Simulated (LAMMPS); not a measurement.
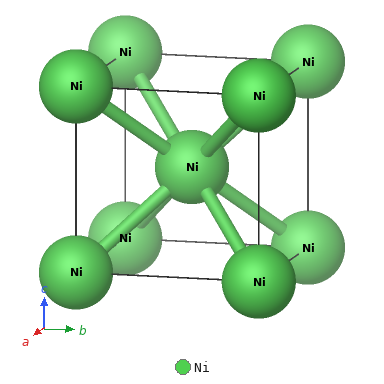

System: Ni, space group Im-3m (No. 229). The picture shows the conventional cell.

The given structure:
```xyz
1
Lattice="-1.3837 1.3837 1.3837 1.3837 -1.3837 1.3837 1.3837 1.3837 -1.3837" Properties=species:S:1:pos:R:3 pbc="T T T"
Ni    0.0000    0.0000    0.0000
```

Method: interatomic potential or force field; energies at scaled volumes of the given cell, shape and fractions fixed unless a setting frees them, counted from the fit's minimum, third-order Birch-Murnaghan fit (LAMMPS 22 Jul 2025 update 4).

| setting | value |
| --- | --- |
| method | EAM |
| potentials | Ni_smf7.eam |

Predict the energy and pressure against volume. The volume takes the values 9.96, 10.17, 10.39, 10.60, 10.81, 11.02, 11.23 Å³/atom.

A third-order Birch–Murnaghan fit gives V0 = 10.92 Å³/atom, B0 = 164 GPa and B′ = 4.7. The energy is 50.93 meV/atom at volume 9.96 Å³/atom and 4.56 meV/atom at 11.23 Å³/atom; the lowest computed point is at volume 11.02 Å³/atom (0.36 meV/atom), in a single well. The pressure falls from 18.82 GPa at volume 9.96 Å³/atom to −4.72 GPa at 11.23 Å³/atom, and changes sign near 10.93 Å³/atom.

| volume (Å³/atom) | energy (meV/atom) | pressure (GPa) |
| --- | --- | --- |
| 9.96 | 50.93 | 18.82 |
| 10.17 | 29.48 | 13.69 |
| 10.39 | 14.48 | 9.06 |
| 10.60 | 5.21 | 4.85 |
| 10.81 | 0.54 | 1.91 |
| 11.02 | 0.36 | −1.57 |
| 11.23 | 4.56 | −4.72 |

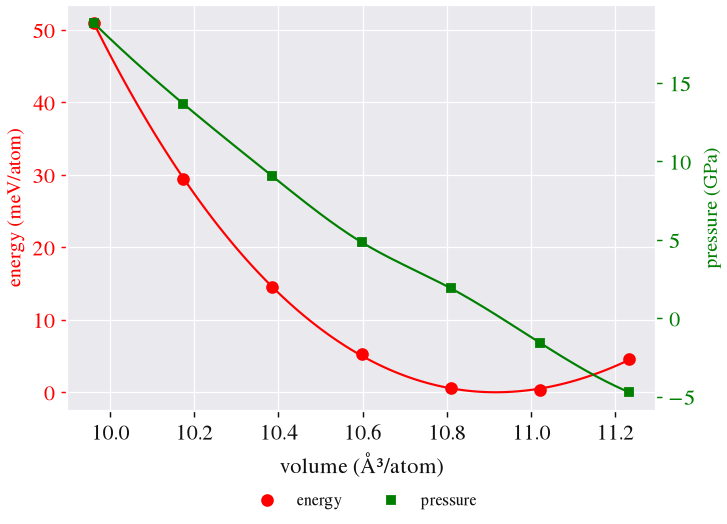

Timing: a run of the LAMMPS calculation behind this took 0.1 s (wall time) on one thread of Arm Neoverse V1. Launch command: `lmp -in in.lammps -log none -nocite`. The host was shared, so the time is rough.
